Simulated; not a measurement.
# Counting the atoms in a cell of HBr

HBr (space group Cmc2₁, No. 36), a = 5.964 Å, b = 4.981 Å and c = 5.040 Å. This is the relaxed structure, by LDA.

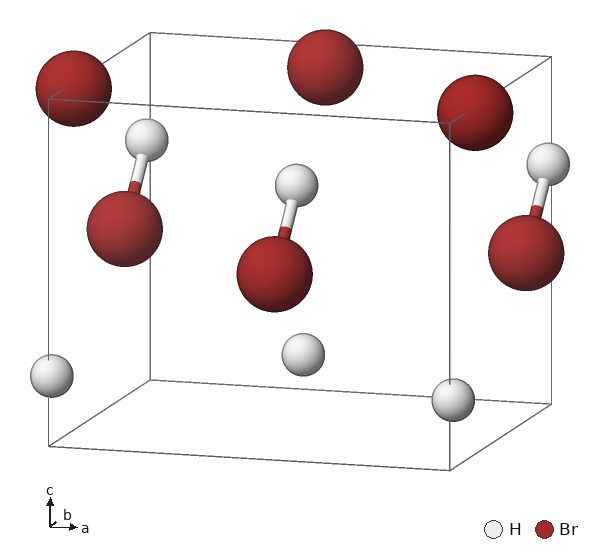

The picture shows more atoms than one cell owns: a corner is shared by eight cells, an edge by four and a face by two. That gives:

| element | place | drawn | share of each | atoms |
| --- | --- | --- | --- | --- |
| H | on a face | 4 | 1/2 | 2 |
| H | inside | 2 | 1 | 2 |
| Br | on a face | 4 | 1/2 | 2 |
| Br | inside | 2 | 1 | 2 |

So the cell holds 4 H and 4 Br, which is four formula units of HBr.

Its volume is 149.73 Å³ and the atoms in it weigh 323.65 u, so the density is 323.65 × 1.6605 / 149.73 = 3.59 g/cm³.

Cost of the run (cell relaxation, LDA, HBr, 4 atoms, k-mesh 6×6×6, cutoff 420 eV): 8.7 s of wall time on 2 threads of Intel Xeon 6975P-C (Granite Rapids), shared host.
